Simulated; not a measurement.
## Single-point calculation of HgSe

The run: single-point calculation of HgSe (F-43m, 2 atoms in the cell). Method and program: DFT, PBEsol, all-electron LAPW, scalar-relativistic; levels and slopes on a fine mesh, independent-particle optical spectra, no spin polarisation.

The structure derives from an entry of the Crystallography Open Database.

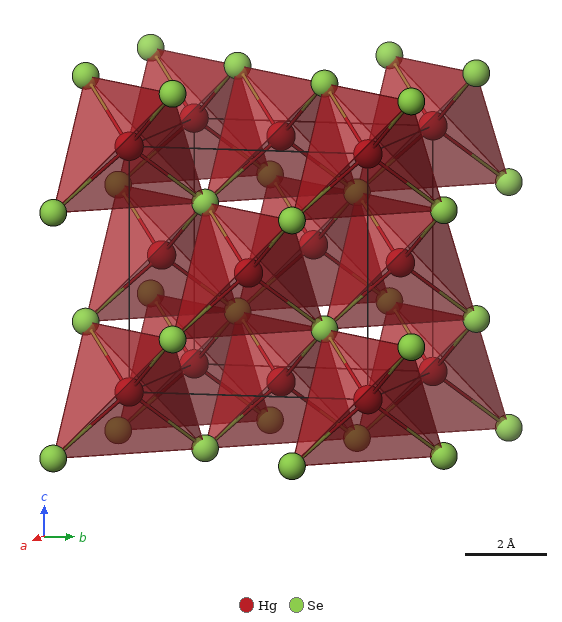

Fig. 1: The structure (polyhedral view of the cell 4 times as large as that of the calculation, set on its symmetry axes, seen slightly off an axis; polyhedra are completed across the faces of the cell).

### The input
```yaml
crystal:
  lattice:
    - [0.0, 3.06713043477, 3.06713043477]
    - [3.06713043477, 0.0, 3.06713043477]
    - [3.06713043477, 3.06713043477, 0.0]
  atoms:
    - { symbol: Hg, position: [0.0, 0.0, 0.0] }
    - { symbol: Se, position: [0.75, 0.75, 0.75] }
kpoints:
  mp_grid: { grid: [10, 10, 10] }
scf:
  occupations: { method: fermi_dirac, width: 0.1 }
hamiltonian:
  xc: pbesol
  pseudopotentials: { kind: all_electron, lapw: { basis_error: 0.001 } }
output:
  forces: true
  stress: true
  eigenvalues: true
  eigenstates:
    nscf_kmesh: { grid: [16, 16, 16] }
    de_dk: true
    e_range: [-14, 14]
  optics:
    e_range: [0, 30]
    de: 0.2
    sigma: 0.15
    bands: { spectra_wanted_up_to: 30 }
    nscf_kmesh: { grid: [16, 16, 16] }
    drude_damping: 0.1
checkpoint:
  write: ck
  write_wavefunctions: false
```

Run on 1 thread of Intel Xeon (Sapphire Rapids), 64 GiB of memory available, shared host.

Launch command:
```bash
dft run input.yaml --threads 1 --pin off --max-ram 3072MiB --backend cpu --events-out ev --progress --plain --runs-dir out
```

### Log
```
LAPW: plane waves up to 8.442 Å⁻¹, error target 1.0e-3 eV per atom; small_component_spin mean_spin; Se in spheres of 1.267 Å, 24 of its electrons in bands, Dirac shells []; Hg in spheres of 1.389 Å, 44 of its electrons in bands, Dirac shells [] (how accurate: hamiltonian.pseudopotentials.lapw.basis_error, Limitations)
Engine: dft, x86_64-unknown-linux-gnu
Pseudopotentials: kind: all_electron
Pseudopotential: Hg, LAPW, valence charge 44, lapw/all_electron/scalar/gaussian/Hg, Koelling and Harmon's equation, gaussian nucleus
Pseudopotential: Se, LAPW, valence charge 24, lapw/all_electron/scalar/gaussian/Se, Koelling and Harmon's equation, gaussian nucleus
Functional definition: PBEsol
  exchange = pbesol_x
  correlation = pbesol_c
Crystal: 2 atoms, lattice volume = 57.707 Å³
Basis set: ecut = 271.51562488160727 eV, 561 PW (Γ), exchange–correlation at level 2
Bands: 41, of which v1, the nominal top of the filled ones, is band 34 counted from 1 (33 counted from 0)
Symmetry: 24 space group operations
Space group: F-43m (ITA 216), of the structure as read, at distance tolerance 3.9e-5 Å
k-points: 47 of 1000 (time reversal used)
Non-local potential: Hg, projectors of the file, none
Non-local potential: Se, projectors of the file, none
Initial density: superposition of atomic densities (chi_scale 0.1, normalization cell, long waves kept (reshape's long-wave potential 0.00 eV rms))
Initial wavefunctions: plane waves of lowest kinetic energy (no species holds an atomic orbital)
Functional: x = pbesol(κ = 0.804, μ = 0.12345679012345678), c = pbesol(β = 0.046)
iter 1 solved again at ethr=1.00e-3 eV; its pass at ethr=1.00e-1 eV (dr2=6.83e-1 eV) is discarded
SCF iter   1: F=—  HF=-599765.958741 eV  |F-HF|=—  |Δ(HF+E_count)|=         —  Δρ=2.45e-2  dr2=6.83e-1  ethr=1.00e-3  ⟨swp⟩=2.1  Hψ=11893  notcnv=0
preconditioner: auto → none  [insulator: Δε(μ)=0.486 eV  Ē_g=13.092 eV  σ=0.100 eV  W_gap=0.83  n_scr=14 (ndim 8)  ℏωp=20.7 eV  f_vac=0.339  D(μ)=0.04/eV (n_scr^D=0)  ε∞_Penn≈3.5]
iter 2 solved again at ethr=4.56e-5 eV; its pass at ethr=1.00e-3 eV (dr2=3.10e-2 eV) is discarded
SCF iter   2: F=—  HF=-599765.702359 eV  |F-HF|=—  |Δ(HF+E_count)|=   2.56e-1  Δρ=7.05e-3  dr2=3.10e-2  ethr=4.56e-5  ⟨swp⟩=2.0  Hψ=9879  notcnv=0
SCF iter   3: F=—  HF=-599765.653424 eV  |F-HF|=—  |Δ(HF+E_count)|=   4.89e-2  Δρ=3.98e-3  dr2=7.98e-3  ethr=4.56e-5  ⟨swp⟩=2.0  Hψ=5619  notcnv=0
SCF iter   4: F=—  HF=-599765.651719 eV  |F-HF|=—  |Δ(HF+E_count)|=         —  Δρ=1.03e-3  dr2=4.58e-4  ethr=1.17e-5  ⟨swp⟩=2.0  Hψ=5601  notcnv=0
the basis was enlarged: its passes take 42.0 KiB over the memory plan, 1 of 1 planned eigensolver slots
SCF iter   5: F=—  HF=-599765.651610 eV  |F-HF|=—  |Δ(HF+E_count)|=   1.09e-4  Δρ=1.29e-4  dr2=5.11e-6  ethr=6.73e-7  ⟨swp⟩=2.0  Hψ=5601  notcnv=0
SCF iter   6: F=—  HF=-599765.651611 eV  |F-HF|=—  |Δ(HF+E_count)|=   1.68e-6  Δρ=2.89e-5  dr2=3.62e-7  ethr=7.51e-9  ⟨swp⟩=2.2  Hψ=5610  notcnv=0
SCF iter   7: F=—  HF=-599765.651612 eV  |F-HF|=—  |Δ(HF+E_count)|=   1.64e-7  Δρ=5.16e-6  dr2=8.88e-9  ethr=5.33e-10  ⟨swp⟩=3.0  Hψ=5806  notcnv=0
SCF iter   8: F=—  HF=-599765.651612 eV  |F-HF|=—  |Δ(HF+E_count)|=   2.82e-8  Δρ=1.16e-6  dr2=5.50e-10  ethr=1.31e-11  ⟨swp⟩=3.0  Hψ=5922  notcnv=0
SCF iter   9: F=-599765.651612 eV  HF=-599765.651612 eV  |F-HF|=9.31e-10  |Δ(HF+E_count)|=  9.31e-10  Δρ=1.12e-7  dr2=8.55e-12  ethr=9.06e-12 (applied; sched 1.00e-12)  ⟨swp⟩=2.8  Hψ=5648  notcnv=0
SCF 1 converged in 9 iterations: F = -599765.651612 eV  dr2 = 8.55e-12
```

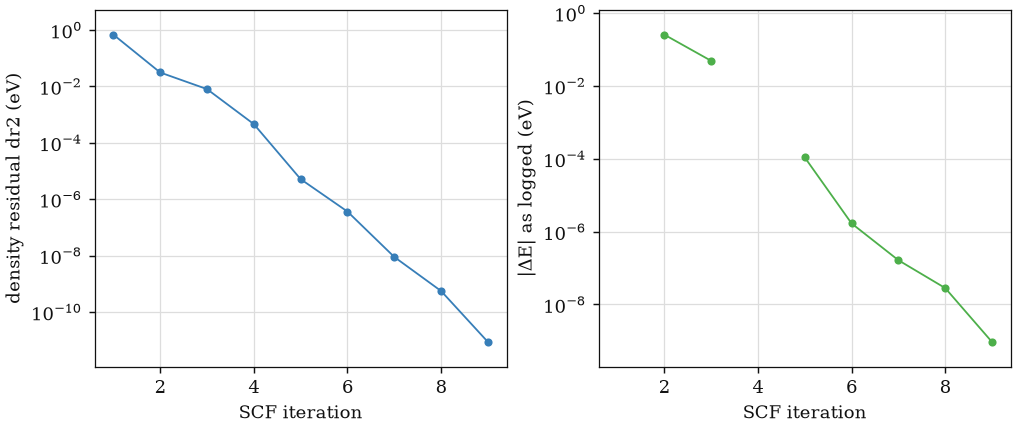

Fig. 2: Convergence of the self-consistent field: density residual dr2 and size of the energy change against the SCF iteration. The residual falls at every step.

```
NSCF: frozen V_eff on 145 k-points
the basis was enlarged: its passes take 11.8 MiB over the memory plan, 1 of 1 planned eigensolver slots
NSCF: frozen V_eff on 145 k-points
SCF converged after 9 iterations
Free energy (F): -599765.651612 eV
Harris-Foulkes:  -599765.651612 eV  (|F-HF|=9.31e-10)
Internal energy: -599765.649405 eV  (E = F + TS)
E sigma→0 (E₀):  -599765.650508 eV
Entropy (-TS):   -0.002207 eV (-1.103 meV/atom)
Fermi energy:    10.028976 eV
--- Per-component energies (eV) ---
  E_band       = -6553.191252
  E_kinetic    = 678145.103060
  E_xc         = -12338.735666
  E_electrostatic = -1265572.016799  (all electrons and nuclei)
  E_smearing   = -0.002207  (= −TS)
  E_closure    = 0.000000  (closes the sum)
  E_atoms      = -599760.826423  (free atoms, spherical and without spin; not in F)
  Σ components = -599765.651612   (vs F -599765.651612, Δ=0.00e0)
  Basis errors (estimates in eV, not in F): energy 4.4e-4 per atom: plane waves 4.0e-4 (2.4e-4 summed), levels above the bands 1.4e-49, relativity 4.6e-8, radial functions 3.8e-5, core shells 2.3e-8; eigenvalues (radial functions only) 1.5e-6; not estimated: angular momenta, meshes, grids; target (lapw.basis_error) 1.0e-3; muffin-tin radii Se 1.267 Å, Hg 1.389 Å
--- Forces (eV/Å), atoms counted from 1 ---
  atom   1  Hg     0.00000000     0.00000000    -0.00000000
  atom   2  Se    -0.00000000     0.00000000     0.00000000
  max |Σ_I F_I| component: 5.09e-17 eV/Å
--- Stress (GPa, compression-positive) ---
       -0.015931      -0.000000      -0.000000
       -0.000000      -0.015931       0.000000
       -0.000000       0.000000      -0.015931
  P = ⅓ Tr σ = -0.0159 GPa (-0.159 kbar)
--- Band table (eV; the first three rows and the last of 47) ---
  k-point 0: bands = ["-334.6276", "-334.6276", "-334.6251", "-334.6251", "-334.6251", "-197.5521", "-137.2161", "-137.2161", "-137.2161", "-104.5963", "-82.5481", "-82.5481", "-82.5481", "-82.5467", "-82.5467", "-82.5467", "-82.5451", "-53.0077", "-53.0077", "-53.0077", "-37.6464", "-37.6464", "-37.6464", "-37.6434", "-37.6434", "-3.4798", "2.8138", "2.8138", "2.8138", "3.5220", "3.5220", "8.7731", "9.8307", "9.8307", "9.8307", "15.2925", "15.2925", "15.2925", "18.0990", "21.1011", "21.1011"]
  k-point 1: bands = ["-334.6276", "-334.6276", "-334.6251", "-334.6251", "-334.6251", "-197.5521", "-137.2161", "-137.2161", "-137.2161", "-104.5962", "-82.5481", "-82.5481", "-82.5481", "-82.5467", "-82.5467", "-82.5467", "-82.5451", "-53.0077", "-53.0077", "-53.0077", "-37.6464", "-37.6464", "-37.6464", "-37.6434", "-37.6434", "-3.4384", "2.8304", "2.8329", "2.8329", "3.5202", "3.5202", "8.1782", "9.7304", "9.7304", "10.2507", "14.9996", "15.4329", "15.4329", "18.8285", "20.3557", "20.3557"]
  k-point 2: bands = ["-334.6276", "-334.6276", "-334.6251", "-334.6251", "-334.6251", "-197.5521", "-137.2161", "-137.2161", "-137.2161", "-104.5962", "-82.5481", "-82.5481", "-82.5481", "-82.5467", "-82.5467", "-82.5467", "-82.5451", "-53.0078", "-53.0077", "-53.0077", "-37.6465", "-37.6464", "-37.6464", "-37.6434", "-37.6434", "-3.3280", "2.8805", "2.8805", "2.9039", "3.5205", "3.5205", "7.1507", "9.4827", "9.4827", "10.7083", "14.8899", "15.7401", "15.7401", "19.3667", "19.8904", "19.8904"]
  k-point 46: bands = ["-334.6276", "-334.6276", "-334.6251", "-334.6251", "-334.6251", "-197.5521", "-137.2161", "-137.2161", "-137.2161", "-104.5962", "-82.5481", "-82.5481", "-82.5481", "-82.5467", "-82.5467", "-82.5467", "-82.5451", "-53.0080", "-53.0079", "-53.0078", "-37.6466", "-37.6465", "-37.6464", "-37.6434", "-37.6434", "-2.8704", "3.0844", "3.1985", "3.3950", "3.5219", "4.0759", "4.6656", "7.2296", "7.4967", "13.2593", "14.4114", "16.3554", "17.2716", "19.7896", "22.0782", "22.1430"]
--- Fermi surface from the table of eigenstates not read: on its mesh, or on one of the eight of every second point, the electrons fill whole bands (an insulator's do; a metal wants a denser output.eigenstates.nscf_kmesh) ---
```

### Key numbers

| quantity | value |
| --- | --- |
| outcome | converged |
| space group (tolerance 0.01 Å) | F-43m (216) |
| electrons in bands (core shells apart) | 68 |
| free energy | −599765.6516 eV |
| Fermi energy | 10.029 eV |
| pressure | −0.02 GPa |
| largest force (length of the vector) | under 0.001 eV/Å |
| wall time | 4.1 min |
| peak memory | 0.73 GiB |

### Remarks

Warnings of the run: the optical spectrum is taken on partly filled bands. Spin–orbit coupling is left out, which matters for Hg.
